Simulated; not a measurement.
**Run report: CH$_{3}$F$_{2}$Si (charge +1), single-point calculation**

System: CH$_{3}$F$_{2}$Si, charge +1, SMILES F[CH+][SiH2]F.
Method: RKS B3LYP-D4/def2-TZVPP.

The geometry is a minimum found at another level. The geometry comes from this level: PBE0-D4/def2-TZVP.

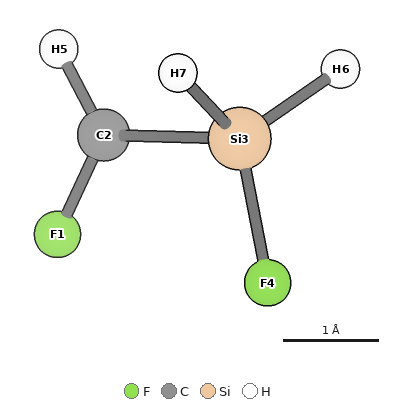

*The input geometry (ball-and-stick view, seen at a tilt; atoms are numbered from 1 in the order of the input).*

Bond lengths as drawn: C–F 1.25 Å, C–H 1.10 Å, C–Si 1.95 Å, F–Si 1.56 Å and H–Si 1.48 Å.

## The input
```yaml
crystal:
  periodic: [false, false, false]
  atoms:
    - {symbol: F, position_ang: [-0.570325, -1.921780, -0.017977]}
    - {symbol: C, position_ang: [0.246093, -1.011243, 0.226701]}
    - {symbol: Si, position_ang: [-0.147791, 0.857174, -0.166250]}
    - {symbol: F, position_ang: [-1.582433, 0.848120, -0.789107]}
    - {symbol: H, position_ang: [1.176673, -1.394282, 0.675556]}
    - {symbol: H, position_ang: [-0.061560, 1.446456, 1.186299]}
    - {symbol: H, position_ang: [0.939344, 1.175554, -1.115222]}
basis:
  gaussian: {orbitals: def2-TZVPP}
total_charge: 1
hamiltonian: {xc: {name: B3LYP}, dispersion: d4}
```

Machine: 2 threads of Arm Neoverse V1, 23 GiB of memory available, shared host.

Launched with:
```bash
dft run in.yaml --threads 2 --pin off --events-out ev --progress --plain --max-ram 4352MiB
```

## Log
```
Functional definition: B3LYP
  name "B3LYP"
  cite "Stephens, Devlin, Chabalowski & Frisch, J. Phys. Chem. 98, 11623 (1994) doi:10.1021/j100096a001"
  cite "Becke, Phys. Rev. A 38, 3098 (1988) doi:10.1103/PhysRevA.38.3098"
  cite "Lee, Yang & Parr, Phys. Rev. B 37, 785 (1988) doi:10.1103/PhysRevB.37.785"
  cite "Vosko, Wilk & Nusair, Can. J. Phys. 58, 1200 (1980) doi:10.1139/p80-159"
  parameter a0 = 0.2
  parameter ax = 0.72
  parameter ac = 0.81
  exchange = (1 - a0 - ax)*slater_x + ax*b88_x + a0*exact_x
  correlation = (1 - ac)*vwn_rpa_c + ac*lyp_c
960 factors; their error is unknown
mean field evaluation 1: about -14383.7036 eV, gradient 7.8e1 eV
mean field evaluation 2: about -14358.4307 eV, gradient 1.5e2 eV
mean field evaluation 4: about -14391.9663 eV, gradient 7.0e0 eV
mean field evaluation 8: about -14392.0793 eV, gradient 1.6e-1 eV
mean field evaluation 16: about -14392.1008 eV, gradient 1.7e-5 eV
mean field -14392.10081162 eV, -528.8999495108 hartree, gradient 1.7e-5 eV, S^2 0.000000; 0 other end points of the search recorded, 0 dependent functions left out
reference -14392.10104153 eV, -528.8999579596 hartree; 20, 20 occupied and 157, 157 virtual orbitals, 960 factors
Total energy: -14392.24351746 eV, -528.9051938537 hartree
```

## Key numbers

| quantity | value |
| --- | --- |
| outcome | converged |
| total energy | −14392.2435 eV |
| mean-field energy | −14392.1010 eV |
| dispersion energy | −0.1425 eV |
| SCF solution under orbital rotations | stable |
| wall time | 2.5 s (CPU time 4.7 s) |
| peak memory | 0.34 GiB |
